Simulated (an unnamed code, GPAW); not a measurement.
**Polarisability and absorbance of two-dimensional WO2 (model structure)**

Aim: how much light one layer of WO2 (model structure) absorbs, and at which energies. The structure is a model built here, which may or may not match a known phase. The cell is first relaxed with the unnamed code.

Calculated with GPAW 26.7.0; DFT, PBE, plane-wave PAW (GPAW data sets), scalar-relativistic, RPA, optical limit.

## 1. Starting point

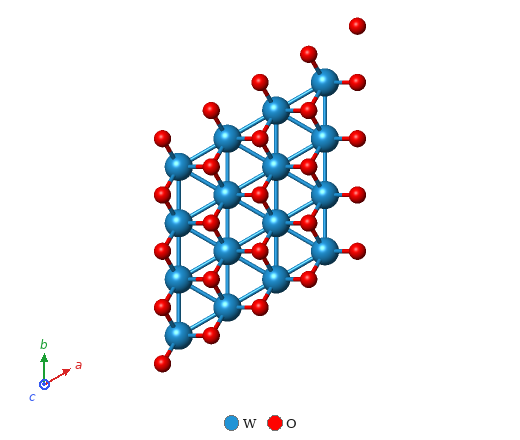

The cell as given, from above (tungsten blue, oxygen red). 4×4×1 cells are drawn. Bonds to atoms that aren't drawn are left out. Some periodic images of atoms are drawn too.

The cell holds 3 atoms: 1 W and 2 O. Cell: a = 2.562 Å, b = 2.562 Å, c = 28.879 Å, α = 90.0°, β = 90.0°, γ = 60.0°. All S replaced by O in a single layer of WS2. Vacuum lies along c. The height across the vacuum is the one that the program set for its solve, not the one typed.

## 2. Relaxation

The structure was built or cut out here, so it is relaxed before any spectrum is computed.

This step: DFT, PBE, plane-wave PAW, default files, scalar-relativistic, relaxation (unnamed code).

input.yaml

```yaml
crystal:
  lattice:
    - [2.5620548415, 0.0, 0.0]
    - [1.2810274208, 2.2188045787, 0.0]
    - [0.0, 0.0, 19.130357]
  atoms:
    - { symbol: W, position: [0.3333333333, 0.3333333333, 0.49920279] }
    - { symbol: O, position: [0.0, 0.0, 0.56637692] }
    - { symbol: O, position: [0.0, 0.0, 0.43362308] }
  periodic: [true, true, false]
kpoints:
  mp_grid: { grid: [10, 10, 1] }
scf:
  occupations: { method: fermi_dirac, width: 0.05 }
hamiltonian:
  xc: pbe
output:
  forces: true
  stress: true
  write_density: true
  write_potential: true
  elf: true
  volumetric_format: npy
relax:
  f_tol: 0.02
  max_steps: 50
  cell: {}
```

On the command line:

```
> dft run input.yaml --threads 1 --pin off --max-ram 4096MiB --backend cpu --events-out ev --progress --plain --runs-dir out
```

Numbers of over 12 decimals in the logs are rounded to 6 here.

What it wrote:

```text
Warning: crystal.periodic: the lattice vector that does not repeat stood 0.000° off the slab's normal, 19.130 Å along it as the deck builds it. The run solves the slab on a vector along the normal, 28.879 Å long, with every atom where it was (on the deck's vector they left 16.59 Å outside them, and the widest stretch free of ions among them is 1.29 Å). A fractional position that the run reports is one of the run's ce [...]
crystal.periodic: the lattice vector that does not repeat stood 0.000° off the slab's normal, 19.130 Å along it as the deck builds it. The run solves the slab on a vector along the normal, 28.879 Å long, with every atom where it was (on the deck's vector they left 16.59 Å outside them, and the widest stretch free of ions among them is 1.29 Å). A fractional position that the run reports is one of the run's cell, which [...]
Engine: dft, aarch64-unknown-linux-gnu
Pseudopotentials: kind: paw
Pseudopotential: W, paw, valence charge 14, recommended cutoff 420 eV (normal), W.paw
Pseudopotential: O, paw, valence charge 6, recommended cutoff 420 eV (normal), O.paw
Functional definition: PBE
  parameter kappa = 0.804
  parameter beta = 0.066725
  exchange = pbe_x(kappa = kappa, mu = beta*pi^2/3)
  correlation = pbe_c(beta = beta)
Crystal: 3 atoms, lattice volume = 164.170 Å³
Basis set: ecut = 420 eV, 3283 PW (Γ), exchange–correlation on 36×36×400 points (8 copies of the dense FFT grid, shifted against one another)
Bands: 17, of which v1, the nominal top of the filled ones, is band 13 counted from 1 (12 counted from 0)
Symmetry: 6 space group operations
Space group: P3m1 (ITA 156), of the structure as read, at distance tolerance 5.5e-5 Å
k-points: 14 of 100 (time reversal used)
Non-local potential: W, projectors of the file, l = 0: 3, l = 1: 2, l = 2: 2, l = 3: 1
Non-local potential: O, projectors of the file, l = 0: 2, l = 1: 2, l = 2: 1
PAW form: soft (Blöchl's): semilocal exchange-correlation on the pseudo side does not see the compensation charge
PAW one-centre angular grid: W, 590 points (default); XC on 64 Gauss nodes
PAW one-centre angular grid: O, 110 points (default); XC on 64 Gauss nodes
Initial density: superposition of atomic densities (neutral atoms: chi_scale 0, normalization atom), corrected by the library's trained network
Initial wavefunctions: pseudopotential atomic-orbital guess
Functional: x = pbe(κ = 0.804, μ = 0.219515), c = pbe(β = 0.066725)
SCF iter   1: F=—  HF=-11518.667597 eV  |F-HF|=—  |Δ(HF+E_count)|=         —  Δρ=7.24e-3  dr2=8.45e-2  ethr=1.77e-3  ⟨swp⟩=15.4  Hψ=2566  notcnv=0
preconditioner: auto → Resta (q_TF=auto, 2.007 Å⁻¹)  ε∞=1.8  [insulator: Δε(μ)=2.901 eV  Ē_g=13.382 eV  σ=0.050 eV  W_gap=1.00  n_scr=18 (ndim 8)  ℏωp=12.3 eV  f_vac=0.808  D(μ)=0.00/eV (n_scr^D=0)  ε∞_Penn≈1.8  vacuum switching on, ρ_ref=1.3e-2 e/Å³]
SCF iter   2: F=—  HF=-11518.664699 eV  |F-HF|=—  |Δ(HF+E_count)|=   2.90e-3  Δρ=5.05e-3  dr2=4.36e-2  ethr=3.25e-4  ⟨swp⟩=4.6  Hψ=728  notcnv=0
SCF iter   3: F=—  HF=-11518.657160 eV  |F-HF|=—  |Δ(HF+E_count)|=   7.54e-3  Δρ=1.88e-3  dr2=3.86e-3  ethr=1.68e-4  ⟨swp⟩=3.4  Hψ=479  notcnv=0
SCF iter   4: F=—  HF=-11518.659449 eV  |F-HF|=—  |Δ(HF+E_count)|=   2.29e-3  Δρ=1.55e-3  dr2=1.07e-2  ethr=1.48e-5  ⟨swp⟩=3.9  Hψ=696  notcnv=0
SCF iter   5: F=—  HF=-11518.658247 eV  |F-HF|=—  |Δ(HF+E_count)|=   1.20e-3  Δρ=2.68e-4  dr2=9.75e-5  ethr=1.48e-5  ⟨swp⟩=3.1  Hψ=398  notcnv=0
SCF iter   6: F=—  HF=-11518.658259 eV  |F-HF|=—  |Δ(HF+E_count)|=   1.16e-5  Δρ=1.00e-4  dr2=1.21e-5  ethr=3.75e-7  ⟨swp⟩=4.7  Hψ=710  notcnv=0
SCF iter   7: F=—  HF=-11518.658257 eV  |F-HF|=—  |Δ(HF+E_count)|=   1.66e-6  Δρ=3.78e-5  dr2=1.83e-6  ethr=4.67e-8  ⟨swp⟩=3.6  Hψ=497  notcnv=0
SCF iter   8: F=-11518.658257 eV  HF=-11518.658257 eV  |F-HF|=4.92e-8  |Δ(HF+E_count)|=   1.09e-9  Δρ=9.37e-6  dr2=7.55e-8  ethr=3.85e-10  ⟨swp⟩=18.4  Hψ=3288  notcnv=0
SCF 1 converged in 8 iterations: F = -11518.658257 eV  dr2 = 7.55e-8
  greatest PAW one-centre occupation: 0.999 electrons in one spin orbital (limit 2), on the W atom at site 0 (counted from 0), in its partial waves of l = 0
relax step   1: F+E_penalty+E_count = -11518.65825691 eV  Δ(F+E_penalty+E_count) = +0.000e0 eV  max|allowed force component| = 2.578e0 eV/Å  Δτ_max = 0.0000 Å  P = +57.322 N/m  Ω = 164.170 Å³  fix = [c, alpha, beta]  reactions: c +0.000 N/m  (8 SCF iters, dr2 threshold 1.00e-7 eV, accepted)
Crystal: 3 atoms, lattice volume = 180.678 Å³
Basis set: ecut = 420 eV, 3595 PW (Γ), exchange–correlation on 36×36×400 points (8 copies of the dense FFT grid, shifted against one another)
Initial density: handed on by an earlier stage of this run
Initial wavefunctions: those handed on with the density
iter 1 solved again at ethr=2.92e-4 eV; its pass at ethr=3.10e-3 eV (dr2=7.60e-2 eV) is discarded
SCF iter   1: F=—  HF=-11520.052212 eV  |F-HF|=—  |Δ(HF+E_count)|=         —  Δρ=6.38e-3  dr2=7.66e-2  ethr=2.92e-4  ⟨swp⟩=3.3  Hψ=2575  notcnv=0
preconditioner: auto → Resta (q_TF=auto, 1.975 Å⁻¹)  ε∞=1.9  [insulator: Δε(μ)=2.486 eV  Ē_g=12.630 eV  σ=0.050 eV  W_gap=1.00  n_scr=18 (ndim 8)  ℏωp=11.7 eV  f_vac=0.813  D(μ)=0.00/eV (n_scr^D=0)  ε∞_Penn≈1.9  vacuum switching on, ρ_ref=1.2e-2 e/Å³]
SCF iter   2: F=—  HF=-11520.028494 eV  |F-HF|=—  |Δ(HF+E_count)|=   2.37e-2  Δρ=1.83e-3  dr2=8.52e-3  ethr=2.92e-4  ⟨swp⟩=3.4  Hψ=515  notcnv=0
SCF iter   3: F=—  HF=-11520.028759 eV  |F-HF|=—  |Δ(HF+E_count)|=   2.65e-4  Δρ=1.83e-3  dr2=8.99e-3  ethr=3.28e-5  ⟨swp⟩=3.7  Hψ=688  notcnv=0
SCF iter   4: F=—  HF=-11520.027434 eV  |F-HF|=—  |Δ(HF+E_count)|=   1.33e-3  Δρ=6.77e-4  dr2=7.51e-4  ethr=3.28e-5  ⟨swp⟩=3.2  Hψ=449  notcnv=0
SCF iter   5: F=—  HF=-11520.027517 eV  |F-HF|=—  |Δ(HF+E_count)|=   8.36e-5  Δρ=5.01e-4  dr2=6.42e-4  ethr=2.89e-6  ⟨swp⟩=4.0  Hψ=543  notcnv=0
SCF iter   6: F=—  HF=-11520.027452 eV  |F-HF|=—  |Δ(HF+E_count)|=   6.55e-5  Δρ=1.11e-4  dr2=2.32e-5  ethr=2.47e-6  ⟨swp⟩=1.8  Hψ=293  notcnv=0
SCF iter   7: F=—  HF=-11520.027477 eV  |F-HF|=—  |Δ(HF+E_count)|=   2.49e-5  Δρ=4.42e-5  dr2=3.31e-6  ethr=8.94e-8  ⟨swp⟩=4.4  Hψ=614  notcnv=0
SCF iter   8: F=—  HF=-11520.027477 eV  |F-HF|=—  |Δ(HF+E_count)|=   1.48e-7  Δρ=2.59e-5  dr2=8.40e-7  ethr=1.27e-8  ⟨swp⟩=3.7  Hψ=549  notcnv=0
SCF iter   9: F=—  HF=-11520.027477 eV  |F-HF|=—  |Δ(HF+E_count)|=   4.45e-9  Δρ=2.15e-5  dr2=7.55e-7  ethr=1.15e-9  ⟨swp⟩=18.6  Hψ=2763  notcnv=0
SCF iter  10: F=-11520.027476 eV  HF=-11520.027476 eV  |F-HF|=1.80e-7  |Δ(HF+E_count)|=   9.89e-8  Δρ=1.09e-5  dr2=1.97e-7  ethr=1.15e-9  ⟨swp⟩=16.8  Hψ=2667  notcnv=0
[...]
SCF iter   7: F=—  HF=-11520.395762 eV  |F-HF|=—  |Δ(HF+E_count)|=   3.53e-6  Δρ=2.24e-5  dr2=6.93e-7  ethr=2.23e-8  ⟨swp⟩=4.0  Hψ=601  notcnv=0
SCF iter   8: F=-11520.395761 eV  HF=-11520.395762 eV  |F-HF|=3.92e-8  |Δ(HF+E_count)|=   1.90e-8  Δρ=5.22e-6  dr2=6.38e-8  ethr=1.15e-9  ⟨swp⟩=19.6  Hψ=2823  notcnv=0
SCF 3 converged in 8 iterations: F = -11520.395761 eV  dr2 = 6.38e-8
relax step   3: F+E_penalty+E_count = -11520.39576147 eV  Δ(F+E_penalty+E_count) = -3.683e-1 eV  max|allowed force component| = 2.018e-1 eV/Å  Δτ_max = 0.0216 Å  P = +4.891 N/m  Ω = 194.123 Å³  energy of the carried Pulay correction = -2.632e-2 eV  fix = [c, alpha, beta]  reactions: c +0.000 N/m  (8 SCF iters, dr2 threshold 3.00e-7 eV, accepted)
[...]
relax step   4: F+E_penalty+E_count = -11520.41384410 eV  Δ(F+E_penalty+E_count) = -1.808e-2 eV  max|allowed force component| = 5.747e-2 eV/Å  Δτ_max = 0.0033 Å  P = +0.612 N/m  Ω = 197.828 Å³  energy of the carried Pulay correction = -2.928e-2 eV  fix = [c, alpha, beta]  reactions: c +0.000 N/m  (7 SCF iters, dr2 threshold 3.00e-7 eV, accepted)
[...]
relax step   5: F+E_penalty+E_count = -11520.41383846 eV  Δ(F+E_penalty+E_count) = +5.646e-6 eV  max|allowed force component| = 1.104e-2 eV/Å  Δτ_max = 0.0006 Å  P = +0.026 N/m  Ω = 198.309 Å³  energy of the carried Pulay correction = -2.965e-2 eV  fix = [c, alpha, beta]  reactions: c +0.000 N/m  (6 SCF iters, dr2 threshold 3.00e-7 eV, accepted)
[...]
relax step   6: F+E_penalty+E_count = -11520.51384925 eV  Δ(F+E_penalty+E_count) = -1.000e-1 eV  max|allowed force component| = 2.765e-2 eV/Å  Δτ_max = 0.0000 Å  P = +2.379 N/m  Ω = 198.309 Å³  fix = [c, alpha, beta]  reactions: c +0.000 N/m  stress off target by 2.38e0 N/m on what of the cell is left free  SCF on the basis re-selected at this cell (its energy is not comparable with the rows above)  (10 SCF iters)
[...]
relax step   7: F+E_penalty+E_count = -11520.51836671 eV  Δ(F+E_penalty+E_count) = -4.517e-3 eV  max|allowed force component| = 2.315e-3 eV/Å  Δτ_max = 0.0034 Å  P = +0.298 N/m  Ω = 200.546 Å³  energy of the carried Pulay correction = -1.827e-3 eV  fix = [c, alpha, beta]  reactions: c +0.000 N/m  (7 SCF iters, dr2 threshold 3.00e-7 eV, accepted)
[...]
relax step   8: F+E_penalty+E_count = -11520.51819131 eV  Δ(F+E_penalty+E_count) = +1.754e-4 eV  max|allowed force component| = 3.299e-3 eV/Å  Δτ_max = 0.0008 Å  P = +0.014 N/m  Ω = 200.880 Å³  energy of the carried Pulay correction = -2.115e-3 eV  fix = [c, alpha, beta]  reactions: c +0.000 N/m  (6 SCF iters, dr2 threshold 1.41e-7 eV, accepted)
iter 1 solved again at ethr=1.45e-7 eV; its pass at ethr=3.10e-3 eV (dr2=3.77e-5 eV) is discarded
SCF iter   1: F=—  HF=-11520.519846 eV  |F-HF|=—  |Δ(HF+E_count)|=         —  Δρ=7.52e-5  dr2=1.07e-6  ethr=1.45e-7  ⟨swp⟩=7.6  Hψ=3623  notcnv=0
SCF iter   2: F=—  HF=-11520.520163 eV  |F-HF|=—  |Δ(HF+E_count)|=   3.18e-4  Δρ=3.81e-5  dr2=8.62e-7  ethr=4.13e-9  ⟨swp⟩=3.9  Hψ=575  notcnv=0
SCF iter   3: F=—  HF=-11520.520275 eV  |F-HF|=—  |Δ(HF+E_count)|=   1.12e-4  Δρ=2.67e-5  dr2=1.26e-6  ethr=3.31e-9  ⟨swp⟩=3.3  Hψ=450  notcnv=0
SCF iter   4: F=—  HF=-11520.520346 eV  |F-HF|=—  |Δ(HF+E_count)|=   7.04e-5  Δρ=1.14e-5  dr2=5.28e-7  ethr=3.31e-9  ⟨swp⟩=3.6  Hψ=449  notcnv=0
SCF iter   5: F=—  HF=-11520.520357 eV  |F-HF|=—  |Δ(HF+E_count)|=   1.16e-5  Δρ=3.68e-6  dr2=9.55e-9  ethr=2.03e-9  ⟨swp⟩=2.4  Hψ=317  notcnv=0
SCF iter   6: F=—  HF=-11520.520364 eV  |F-HF|=—  |Δ(HF+E_count)|=   6.64e-6  Δρ=1.64e-6  dr2=4.46e-9  ethr=3.67e-11  ⟨swp⟩=4.7  Hψ=648  notcnv=0
SCF iter   7: F=—  HF=-11520.520364 eV  |F-HF|=—  |Δ(HF+E_count)|=   2.32e-7  Δρ=7.95e-7  dr2=9.20e-10  ethr=1.71e-11  ⟨swp⟩=2.6  Hψ=338  notcnv=0
SCF iter   8: F=—  HF=-11520.520364 eV  |F-HF|=—  |Δ(HF+E_count)|=   1.68e-7  Δρ=1.28e-7  dr2=5.78e-11  ethr=3.54e-12  ⟨swp⟩=3.7  Hψ=512  notcnv=0
SCF iter   9: F=-11520.520364 eV  HF=-11520.520364 eV  |F-HF|=1.86e-10  |Δ(HF+E_count)|=   1.07e-8  Δρ=6.54e-8  dr2=1.05e-11  ethr=1.00e-12  ⟨swp⟩=15.2  Hψ=2050  notcnv=0
SCF 9 converged in 9 iterations: F = -11520.520364 eV  dr2 = 1.05e-11
relax step   9: F+E_penalty+E_count = -11520.52036426 eV  Δ(F+E_penalty+E_count) = -2.173e-3 eV  max|allowed force component| = 3.778e-3 eV/Å  Δτ_max = 0.0000 Å  P = +0.032 N/m  Ω = 200.880 Å³  fix = [c, alpha, beta]  reactions: c +0.000 N/m  stress off target by 3.22e-2 N/m on what of the cell is left free  SCF on the basis re-selected at this cell (its energy is not comparable with the rows above)  (9 SCF iters)
basis re-selected at this cell: Δ(F+E_penalty+E_count) = -2.173e-3 eV, ΔP = +0.018 N/m vs the last step (what re-selecting the basis moved, of the pressure what is left beyond the Pulay correction that the steps carried, after the strain that the cell walked since its last selection, with what the two solves' SCF thresholds leave and, on support functions, any second-order correction that the steps lacked; it is no m [...]
WARN: The output density's exchange-correlation potential varies sharply where the density is thin. Do not read a vacuum level from v_tot or v_xc, or from such a field of the output density. On a cell that repeats whose density bears no net charge and no dipole along the vacuum's axis use v_es (v_loc + v_h of the components); under efield.dipole_correction with no amplitude use v_es + v_field, which holds any externa [...]
SCF converged after 9 iterations
Free energy (F): -11520.520364 eV
Harris-Foulkes:  -11520.520364 eV  (|F-HF|=1.86e-10)
Internal energy: -11520.520364 eV  (E = F + TS)
E sigma→0 (E₀):  -11520.520364 eV
Entropy (-TS):   -0.000000 eV (-0.000 meV/atom)
Fermi energy:    -5.574948 eV
--- Per-component energies (eV) ---
  E_band       = -703.302131
  E_kinetic    = 800.108104
  E_local      = -55107.136881  (includes V_loc(G=0)·N_el)
  E_nonlocal   = 94.453019
  E_hartree    = 27065.522316
  E_xc         = -414.206085
  E_vxc        = -426.650069  (∫ρ·V_xc dr)
  E_paw        = -8877.489923  (= ΣΔE_a)
  E_vpaw       = -195.125803  (= ΣTr[D̂ρ^β])
  E_aug_tail   = 0.004753  (compensation charges beyond the density's cutoff)
  E_ewald      = 24918.224332
  E_smearing   = -0.000000  (= −TS)
  E_closure    = 0.000000  (closes the sum)
  Σ components = -11520.520364   (vs F -11520.520364, Δ=0.00e0)
--- Forces (eV/Å), atoms counted from 1 ---
  atom   1  W     -0.00000000     0.00000000     0.00000806
  atom   2  O     -0.00000000     0.00000000     0.00376987
  atom   3  O     -0.00000000     0.00000000    -0.00377744
  max |Σ_I F_I| component: 4.82e-7 eV/Å
--- 2D stress c σ (N/m, compression-positive) ---
        0.032159      -0.000000      -0.000000
       -0.000000       0.032159      -0.000000
       -0.000000      -0.000000       0.000000
  P = ½ c Tr σ = 0.0322 N/m
--- Band table (eV; the first three rows and the last of 14) ---
  k-point 0: bands = [... 9 lower, -10.8183, -10.8183, -9.8488, -6.3200, -4.4179, -4.4179, -3.4672, -3.3910]
  k-point 1: bands = [... 9 lower, -11.1763, -11.0084, -9.6454, -6.6636, -4.3687, -4.2307, -3.5514, -3.1305]
  k-point 2: bands = [... 9 lower, -11.5442, -11.4540, -9.5426, -7.5038, -4.1612, -3.8029, -3.5824, -2.5079]
  k-point 13: bands = [... 9 lower, -11.6713, -10.9059, -10.1124, -8.0280, -4.7405, -2.0130, -1.8615, -1.2880]
  the weakly bound empty levels are not read free of the cell's end (no_gap_told)
--- Relaxed structure (7 steps of the walk, 7 accepted, 2 SCFs on fresh bases) ---
  F+E_penalty+E_count = -11520.52036426 eV   max|allowed force component| = 3.778e-3 eV/Å   (the final SCF, on the basis selected at the relaxed cell)
  cell:  # Å, volume = 200.8802 Å³
    - [2.834068, -3.1932388280778745e-11, 0]
    - [1.417034, 2.454375, 0]
    - [0, 0, 28.879257]
  atoms:
    - { symbol: W, position: [0.333333, 0.333333, 0.331037] }
    - { symbol: O, position: [-2.4671622769088898e-17, -1.1307827102902979e-17, 0.373828] }
    - { symbol: O, position: [-2.4671622769088898e-17, -1.1307827102902979e-17, 0.288245] }
```

Elapsed: 55 s, on 1 thread of Arm Neoverse V1, shared host; peak memory 0.38 GiB.

With the open boundary the program solves in a cell lengthened to 28.9 Å along the normal; volumes below are of that cell.

Relaxation path:

| step | energy less that of the first step (eV) | largest force component (eV/Å) | volume (Å³) |
| --- | --- | --- | --- |
| 1 | 0.0000 | 2.5776 | 164.17 |
| 2 | -1.3692 | 0.6048 | 180.68 |
| 3 | -1.7375 | 0.2018 | 194.12 |
| 4 | -1.7556 | 0.0575 | 197.83 |
| 5 | -1.7556 | 0.0110 | 198.31 |
| 6* | -1.8556 | 0.0277 | 198.31 |
| 7 | -1.8601 | 0.0023 | 200.55 |
| 8 | -1.8599 | 0.0033 | 200.88 |
| 9* | -1.8621 | 0.0038 | 200.88 |

Relaxation steps marked * repeat the geometry before them on a plane-wave basis chosen anew for their cell, so energy and pressure can jump there.

Forces are held to the 6 operations that the run works with; a distortion that breaks them can't arise in this run.

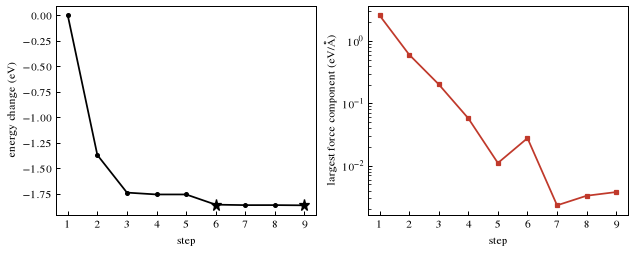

Energy and largest force along the relaxation. Stars mark steps on a basis chosen anew.

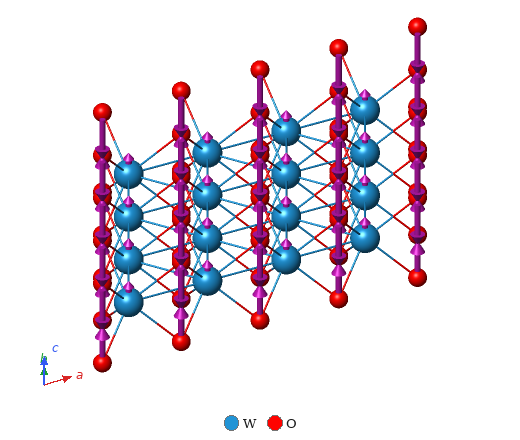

Displacements in the relaxation, exaggerated, measured against the changing cell; the longest in the cell stands for 0.04 Å. Bonds to atoms that aren't drawn are left out. 4×4×1 cells are drawn. Some periodic images of atoms are drawn too.

| cell as run | before | after | change |
| --- | --- | --- | --- |
| a (Å) | 2.562 | 2.834 | +10.6 % |
| b (Å) | 2.562 | 2.834 | +10.6 % |

The atoms that moved most (Å, along periodic axes as changes of fractional coordinates times the final cell, across vacuum about the mean position):

| atom | dx | dy | dz | length |
| --- | --- | --- | --- | --- |
| O2 | 0.000 | 0.000 | -0.039 | 0.039 |
| O3 | 0.000 | 0.000 | 0.029 | 0.029 |
| W1 | 0.000 | 0.000 | 0.010 | 0.010 |

Final coordinates:

```xyz
3
Lattice="2.8341 0.0000 0.0000 1.4170 2.4544 0.0000 0.0000 0.0000 28.8793" Properties=species:S:1:pos:R:3
W     1.4170    0.8181    9.5601
O     0.0000    0.0000   10.7959
O     0.0000    0.0000    8.3243
```

The relaxation ends with a largest force component of 0.0038 eV/Å.

[end of part 1 of 2]

[Machine, clock and banner lines and Python warnings are left out of the logs.]

[Logs are printed without paths, hosts, clocks, repeated set-up lines and the standing remarks that a program may print on its own settings, such as how far it seeks lower states.]

[Hosts, paths, dates, database ids (printed as entryN), source tags and the programs' standing remarks are cut or masked in the printed files.]
